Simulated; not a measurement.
The crystal is Bi2Te2Se (layers cut from the bulk crystal).

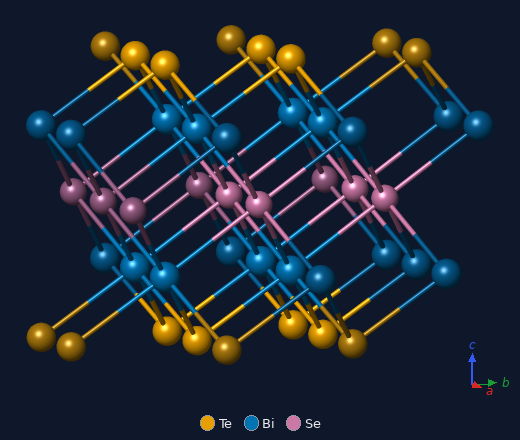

The structure (tellurium orange, bismuth blue, selenium pink). 2×2×1 cells are drawn. Some periodic images of atoms are drawn too.

The cell holds 5 atoms: 2 Te, 2 Bi and 1 Se. Its edges and angles: a = 4.271 Å, b = 4.271 Å, c = 37.700 Å, α = 90.0°, β = 90.0°, γ = 120.0°. It derives from Bi2Te2Se. Vacuum lies along c.

```xyz
5
Lattice="4.2709 0.0000 0.0000 -2.1354 3.6987 0.0000 0.0000 0.0000 37.7000" Properties=species:S:1:pos:R:3
Te    0.0000    1.6244   15.2166
Bi    2.1354    0.3915   16.9996
Se    2.1354    2.8573   18.8500
Bi    0.0000    1.6244   20.7004
Te    2.1354    0.3915   22.4834
```

The structure was relaxed with PBE-D3(BJ). The runs that relaxed it are not among those shown. Spin-orbit coupling is left out unless a run names it.

Gaps computed with an electronic-structure code without a self-energy: PBE 0.93 eV.

Q: Estimate the G0W0@PBE gap with 6×6×1 mesh, 708 empty bands, screening to 65 eV, PAW set soft_1 files.

About 1.56 eV: on its mesh the run moves the gap from 1.11 eV by +0.45 eV. Bands and cutoff are finite, so the gap is not at the basis limit. The miss can reach some tenths of an eV and take either sign; the mesh is an error of its own. Where an edge is built on 6p states of lead, bismuth or thallium, scalar-relativistic gaps usually stand too wide, by a few tenths to over one eV. The mesh in the plane is coarse for a sheet; gap and any exciton binding can still move on denser ones. The many-body steps are scalar-relativistic: spin-orbit coupling is not in them.

What the underlying runs cost (PBE, Bi2Te2Se, 5 atoms, k-mesh 6×6×1, cutoff 420 eV), all on 4 threads of Intel Xeon 6975P-C (Granite Rapids), shared host:

| run | empty bands | screening cutoff | frequencies | wall time |
| --- | --- | --- | --- | --- |
| SCF and bands | – | – | – | 5.7 s |
| G0W0 | 708 | 65 eV | contour deformation | 5.5 min |

[Paths, hosts, dates, memory and timing lines, banners, echoed tables and standing remarks are left out of the program output.]

[Logs are printed without paths, hosts, clocks, repeated set-up lines and the standing remarks that a program may print on its own settings, such as how far it seeks lower states.]

[Runs of the session that timed out or met a known fault of the program may be left out.]

[Cells called generated may have been cut or substituted from an entry of the Crystallography Open Database or the Materials Project.]

[Hosts, paths, dates, database ids (printed as entryN), source tags and the programs' standing remarks are cut or masked in the printed files.]
